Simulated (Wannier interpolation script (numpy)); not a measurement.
# YSb: spin Hall effect against filling

YSb, cubic, space group Fm3̄m (No. 225); a = 6.190 Å. The run is a PBE calculation with spin–orbit coupling in the unnamed code; Wannier functions (4 × 4 × 4 k-points) carry it to the 88 × 88 × 88 points of the sum, with Fermi occupations at 100 K. σ^z_xy is the flow along x of spin along z, driven by a field along y. Values are in (ħ/e) S/cm and double in the other common unit, ħ/2e. In this cubic crystal one number holds for every such set of perpendicular axes, up to the sign.

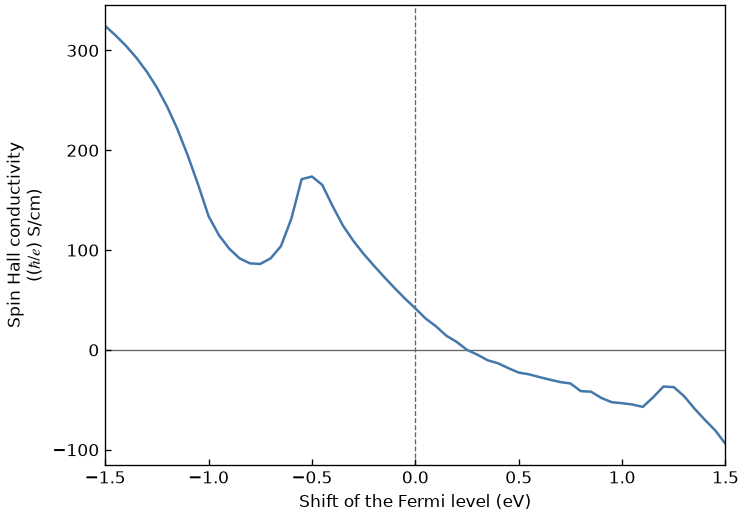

**What spin Hall conductivity does the plot give for the neutral crystal?** 42 (ħ/e) S/cm.

**Does the sign change within the plot, and where?** Yes, at about +0.25 eV.

**Would a small change of filling matter?** Yes: within ±0.1 eV the value runs from 24 to 62 (ħ/e) S/cm.

Other potentials or Wannier functions can move such values by a tenth or more. Small kinks in the curve can come from the finite mesh. The horizontal axis shifts the Fermi level through fixed bands, a rough stand-in for doping or alloying. What impurities add to the effect isn't part of this sum.

The run (Wannier interpolation script, sums over meshes up to 88×88×88, PBE, spin-orbit, YSb, 2 atoms, k-mesh 4×4×4, cutoff 420 eV) took 51 s on 2 threads of Arm Neoverse V1, shared host. The earlier runs whose files it reads are not counted.
